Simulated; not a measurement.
# Counting the atoms in a cell of CaS

Oldhamite (CaS) in the cubic space group Fm3̄m; a = 5.712 Å. Cell and atoms were relaxed with PBE.

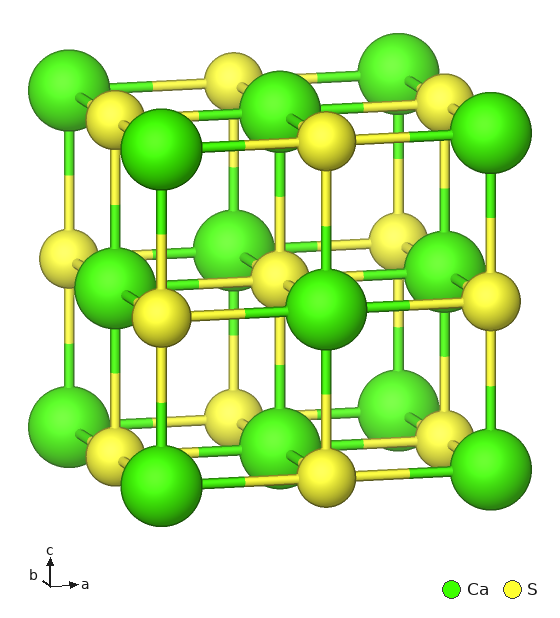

The picture shows more atoms than one cell owns: a corner is shared by eight cells, an edge by four and a face by two. That gives:

| element | place | drawn | share of each | atoms |
| --- | --- | --- | --- | --- |
| Ca | at a corner | 8 | 1/8 | 1 |
| Ca | on a face | 6 | 1/2 | 3 |
| S | on an edge | 12 | 1/4 | 3 |
| S | inside | 1 | 1 | 1 |

So the cell holds 4 Ca and 4 S, which is four formula units of CaS.

Its volume is 186.37 Å³ and the atoms in it weigh 288.55 u, so the density is 288.55 × 1.6605 / 186.37 = 2.57 g/cm³.

Cost of the run (cell relaxation, PBE, CaS, 2 atoms, k-mesh 8×8×8, cutoff 420 eV): 1.7 s of wall time on 4 threads of Arm Neoverse V1, shared host.
